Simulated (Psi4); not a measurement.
**SiHCl3 (SMILES Cl[SiH](Cl)Cl) at revPBE/def2-SVPD**

Aim: the vertical singlet–triplet gap of SiHCl3 at revPBE/def2-SVPD, from 2 runs. 

Program for the calculation: Psi4 1.11.

2 further runs of the same task are left out: 1 that didn't finish, 1 set aside as unsound or not needed. Runs told in other sessions of the task aren't counted.

**Experimental background.**

From NIST CCCBDB, for the gas: dipole moment 0.86 D.

The results are compared with them further down.

**1. The system as given**

SiHCl3: 5 atoms, total charge 0, spin state singlet. SMILES: `Cl[SiH](Cl)Cl`. Geometry: relaxed at PBE0-D4/def2-TZVP.

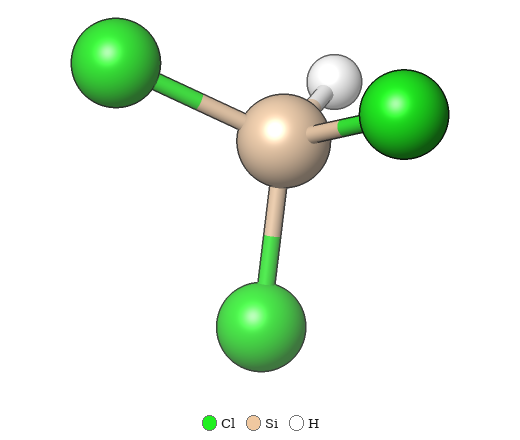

The structure, seen from a chosen angle (chlorine green, silicon light orange, hydrogen white).

**2. Energy and gradient at revPBE/def2-SVPD**

Contents of calc.in:

```
memory 2.2 GB

molecule {
  0 1
  Cl     1.690930    -0.571430     0.891880
  Si    -0.081300    -0.012690     0.075440
  Cl     0.017700     1.933700    -0.491290
  Cl    -0.476020    -1.170520    -1.544190
  H     -1.151310    -0.179060     1.068150
  symmetry c1
  no_reorient
  no_com
}

set {
  puream               true
  e_convergence        1e-09
  d_convergence        1e-08
  scf_type             pk
  dft_radial_points    99
  dft_spherical_points 590
}

energy_value, wavefunction = gradient("revpbe/def2-SVPD", return_wfn=True)
oeprop(wavefunction, "MAYER_INDICES", "WIBERG_LOWDIN_INDICES", "QUADRUPOLE")
print_variables()
```

The run is started by

```bash
$ psi4 -n 1 calc.in calc.out
```

calc.out, shortened:

```text
[...]
  Running in c1 symmetry.
[...]
  Nuclear repulsion =  338.990847764318517
[...]
  Multiplicity = 1
[...]
  Nalpha       = 33
  Nbeta        = 33
[...]
    Number of basis functions: 113
[...]
   @RKS iter   1: -1669.95098158447195    1.75048e-01   3.10103e-03 ADIIS/DIIS
[...]
   @RKS iter  10: -1670.01733891521394   -3.86535e-12   1.23325e-09 DIIS
[...]
    Orbital Energies [Eh]
    ---------------------
    Doubly Occupied:
       1A   -100.690024     2A   -100.690016     3A   -100.690011
       4A    -65.538591     5A     -9.211093     6A     -9.211091
       7A     -9.211086     8A     -7.033864     9A     -7.033858
      10A     -7.033855    11A     -7.026578    12A     -7.026575
      13A     -7.026549    14A     -7.026534    15A     -7.026523
      16A     -7.026519    17A     -5.170908    18A     -3.581621
      19A     -3.581620    20A     -3.577573    21A     -0.809212
      22A     -0.773343    23A     -0.773341    24A     -0.508991
      25A     -0.402150    26A     -0.402149    27A     -0.395489
      28A     -0.330736    29A     -0.330735    30A     -0.310584
      31A     -0.310582    32A     -0.306034    33A     -0.296474
[...]
  @RKS Final Energy: -1670.01733891521394
   => Energetics <=
    Nuclear Repulsion Energy =            338.9908477643185165
    One-Electron Energy =               -2982.0730815392917066
    Two-Electron Energy =                1078.8006613452016609
    DFT Exchange-Correlation Energy =    -105.7357664854423831
    Empirical Dispersion Energy =           0.0000000000000000
    VV10 Nonlocal Energy =                  0.0000000000000000
    Total Energy =                      -1670.0173389152139407
[...]
  -Total Gradient:
     Atom            X                  Y                   Z
    ------   -----------------  -----------------  -----------------
       1       -0.016532687479     0.005341132993    -0.007980817257
       2        0.008177340876     0.001280443715    -0.007587186683
       3       -0.000665874356    -0.018431927738     0.005125441564
       4        0.004001664511     0.011017125836     0.015103434974
       5        0.005023325932     0.000788970363    -0.004662656768
[...]
 Multipole Moments:
 ------------------------------------------------------------------------------------
     Multipole            Electronic (a.u.)      Nuclear  (a.u.)        Total (a.u.)
 ------------------------------------------------------------------------------------
 L = 1.  Multiply by 2.5417464519 to convert [e a0] to [Debye]
 Dipole X            :        -35.5016232           35.2714736           -0.2301496
 Dipole Y            :         -5.5217901            5.4859316           -0.0358584
 Dipole Z            :         32.9377315          -32.7241794            0.2135521
 Magnitude           :                                                    0.3160050
 L = 2.  Multiply by 1.3450342976 to convert [e a0^2] to [Debye ang]
 Quadrupole XX       :       -230.6809258          192.4184167          -38.2625091
 Quadrupole XY       :         22.0361288          -21.9674936            0.0686352
[...]
```

Wall time 16 s (1 thread of AMD EPYC 9R45 (Zen 5), shared host); peak memory 0.78 GiB.

**3. The triplet, same level**

Contents of input.json:

```json
{
  "schema_name": "qcschema_input",
  "schema_version": 1,
  "molecule": {
    "schema_name": "qcschema_molecule",
    "schema_version": 2,
    "symbols": ["Cl", "Si", "Cl", "Cl", "H"],
    "geometry": [3.1953946, -1.0798462, 1.68540894, -0.15363473, -0.02398062, 0.14256094, 0.03344815, 3.65416341, -0.92840355, -0.89954743, -2.21196222, -2.91809618, -2.17566058, -0.33837436, 2.01851096],
    "molecular_charge": 0,
    "molecular_multiplicity": 3,
    "fix_symmetry": "c1",
    "fix_com": true,
    "fix_orientation": true
  },
  "driver": "gradient",
  "model": {
    "method": "revpbe",
    "basis": "def2-SVPD"
  },
  "keywords": {
    "reference": "uks",
    "puream": true,
    "e_convergence": 1e-09,
    "d_convergence": 1e-08,
    "scf_type": "pk",
    "dft_radial_points": 99,
    "dft_spherical_points": 590,
    "maxiter": 100,
    "scf_properties": ["MAYER_INDICES", "LOWDIN_CHARGES", "MULLIKEN_CHARGES"]
  }
}
```

The run is started by

```bash
$ psi4 --qcschema input.json -n 1 --memory 2200MB
```

stdout, shortened:

```text
[...]
  Running in c1 symmetry.
[...]
  Nuclear repulsion =  338.990847856864434
[...]
  Multiplicity = 3
[...]
  Nalpha       = 34
  Nbeta        = 32
[...]
    Number of basis functions: 113
[...]
   @UKS iter   1: -1669.68867796227141    4.37351e-01   3.13377e-03 DIIS/ADIIS
[...]
   @UKS iter  24: -1669.76779981059462   -6.36646e-12   6.78409e-09 DIIS
[...]
   @S^2 Observed:                2.002582099E+00
[...]
  @UKS Final Energy: -1669.76779981059462
   => Energetics <=
    Nuclear Repulsion Energy =            338.9908478568644341
    One-Electron Energy =               -2981.4045471016866031
    Two-Electron Energy =                1078.3674704810896401
    DFT Exchange-Correlation Energy =    -105.7215710468621097
    Empirical Dispersion Energy =           0.0000000000000000
    VV10 Nonlocal Energy =                  0.0000000000000000
    Total Energy =                      -1669.7677998105946244
  UHF NO Occupations:
  HONO-2 :   32  A 1.9995903
  HONO-1 :   33  A 1.0000000
[...]
 Multipole Moments:
 ------------------------------------------------------------------------------------
     Multipole            Electronic (a.u.)      Nuclear  (a.u.)        Total (a.u.)
 ------------------------------------------------------------------------------------
 L = 1.  Multiply by 2.5417464519 to convert [e a0] to [Debye]
 Dipole X            :        -35.4306355           35.2714736           -0.1591618
 Dipole Y            :         -5.5104458            5.4859318           -0.0245140
 Dipole Z            :         32.8717885          -32.7241793            0.1476092
 Magnitude           :                                                    0.2184534
[...]
  -Total Gradient:
     Atom            X                  Y                   Z
    ------   -----------------  -----------------  -----------------
       1       -0.070366428985     0.026404532539    -0.044886270049
       2        0.023721713381     0.003672905557    -0.022003260635
       3        0.004561102993    -0.085700971235     0.017019276476
       4        0.026655017601     0.053226768597     0.064184533760
       5        0.015430620374     0.002391814650    -0.014314295813
[...]
```

The result, in JSON:

```text
{
 "driver": "gradient",
 "model": {
  "method": "revpbe",
  "basis": "def2-SVPD"
 },
 "success": true,
 "return_result": [-0.07036642898483447, 0.026404532538613454, -0.04488627004914334, 0.023721713380642613, 0.0036729055571565914, -0.02200326063467275, 0.004561102993218852, -0.08570097123513962, 0.01701927647620386, 0.02665501760133399, 0.053226768596656454, 0.0641845337600743, 0.015430620373671905, 0.0023918146495241904, -0.014314295813334071],
 "properties": {
  "calcinfo_nbasis": 113,
  "calcinfo_nmo": 113,
  "calcinfo_nalpha": 34,
  "calcinfo_nbeta": 32,
  "calcinfo_natom": 5,
  "nuclear_repulsion_energy": 338.99084785686443,
  "return_energy": -1669.7677998105946,
  "return_gradient": [-0.07036642898483447, 0.026404532538613454, -0.04488627004914334, 0.023721713380642613, 0.0036729055571565914, -0.02200326063467275, 0.004561102993218852, -0.08570097123513962, 0.01701927647620386, 0.02665501760133399, 0.053226768596656454, 0.0641845337600743, 0.015430620373671905, 0.0023918146495241904, -0.014314295813334071],
  "scf_one_electron_energy": -2981.4045471016866,
  "scf_two_electron_energy": 1078.3674704810896,
  "scf_xc_energy": -105.72157104686211,
  "scf_dipole_moment": [-0.15916183185586164, -0.02451396409207618, 0.1476091694167252],
  "scf_total_energy": -1669.7677998105946,
  "scf_total_gradient": [-0.07036642898483447, 0.026404532538613454, -0.04488627004914334, 0.023721713380642613, 0.0036729055571565914, -0.02200326063467275, 0.004561102993218852, -0.08570097123513962, 0.01701927647620386, 0.02665501760133399, 0.053226768596656454, 0.0641845337600743, 0.015430620373671905, 0.0023918146495241904, -0.014314295813334071],
  "scf_iterations": 24
 }
}
```

Run time: 40 s. Hardware: 1 thread of AMD EPYC 9R45 (Zen 5), shared host; peak memory 0.78 GiB.

**4. Summary of results**

Level: revPBE/def2-SVPD.

| quantity | value |
| --- | --- |
| singlet: total energy | -1670.01734 Eh |
| singlet: dipole moment | 0.80 D |
| singlet: HOMO energy | -8.07 eV |
| singlet: LUMO energy | -1.28 eV |
| singlet: HOMO–LUMO gap | 6.79 eV |
| singlet: largest force on an atom | 0.984 eV/Å |
| triplet: total energy | -1669.76780 Eh |
| triplet: dipole moment | 0.56 D |
| triplet: HOMO energy (highest over α and β) | -1.56 eV |
| triplet: ⟨S²⟩ | 2.003 |
| triplet: largest force on an atom | 4.502 eV/Å |
| vertical energy of the triplet above the singlet | 6.790 eV |

In words: At this shape the triplet lies 6.79 eV (655 kJ/mol) above the singlet. The largest force (singlet) is 0.98 eV/Å: the shape isn't a stationary point for this species at this level. At revPBE/def2-SVPD: Experiment gives 0.86 D for the dipole moment (NIST CCCBDB), so the computed value is 0.06 D (7 %) too low.
